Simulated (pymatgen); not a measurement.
# What a change of the lattice constants does to the lines of CaNi₃

CaNi₃, trigonal, space group R3̄m (No. 166); a = 4.977 Å and c = 23.991 Å (computed by DFT). Kinematic patterns for Cu Kα₁ radiation (1.5406 Å), computed for this cell and for copies with all axes scaled by +0.5 % and +1.0 %.

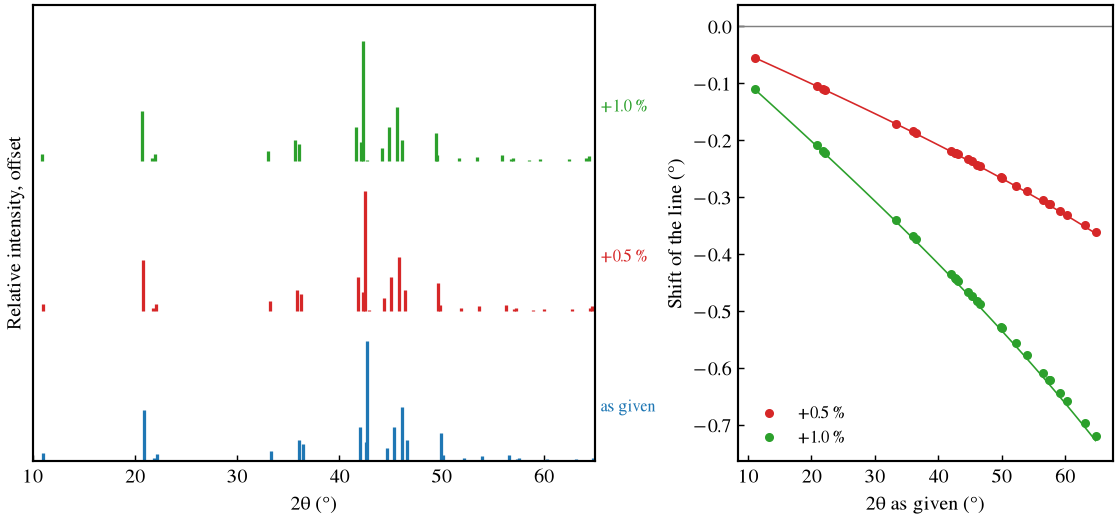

When every axis grows by 1.0 %, (003) at 11.05° moves by −0.11° and (300) at 64.84° by −0.72°. Differentiating Bragg's law gives Δ(2θ) = −2 tan θ · Δd/d (the curves on the right), so the same strain shifts lines at high angles most. That's why lattice constants are best taken from them.

Run times and hardware (pymatgen, X-ray powder pattern, CaNi3): 3 runs, 1.4 to 1.5 s each, on 1 thread of Arm Neoverse V1, shared host.
